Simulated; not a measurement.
# The band structure of WSe₂ under strain

WSe₂ (space group P6₃/mmc, No. 194), a = 3.290 Å and c = 12.970 Å. Calculated with the LDA functional (a plane-wave cutoff of 420 eV and 6 × 6 × 2 k-points). Changes of the cell edges count from the unstrained cell. Each panel has its zero at its own valence-band top.

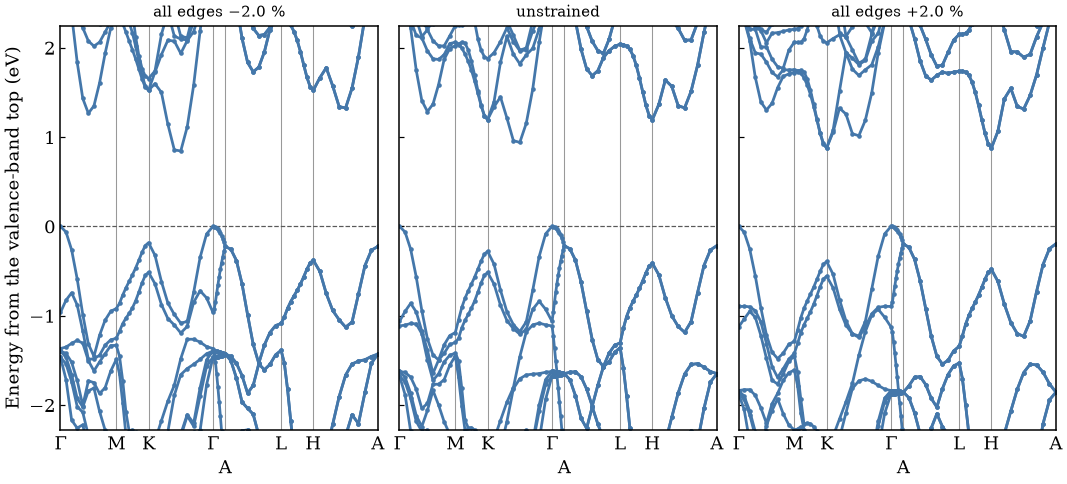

```
            cell  gap on the path (eV)  smallest vertical gap (eV)  valence top                               conduction bottom
all edges −2.0 %                  0.84                        1.71            Γ  between Γ and K (about 50 % of the way from Γ)
      unstrained                  0.94                        1.47            Γ  between K and Γ (about 50 % of the way from K)
all edges +2.0 %                  0.88                        1.27            Γ                                         K and H
```

The gap on this path is largest in the unstrained cell, 0.94 eV, and smallest at all edges −2.0 %, 0.84 eV. No spin–orbit coupling is included, which for W changes the bands noticeably.

Run times and hardware (SCF and bands, LDA, WSe2, 6 atoms, k-mesh 6×6×2, cutoff 420 eV): 3 runs, 2.2 to 2.5 s each, on 1 × NVIDIA GB200 (shared by up to 2 runs) with 16 threads of Arm Neoverse V2, shared host.
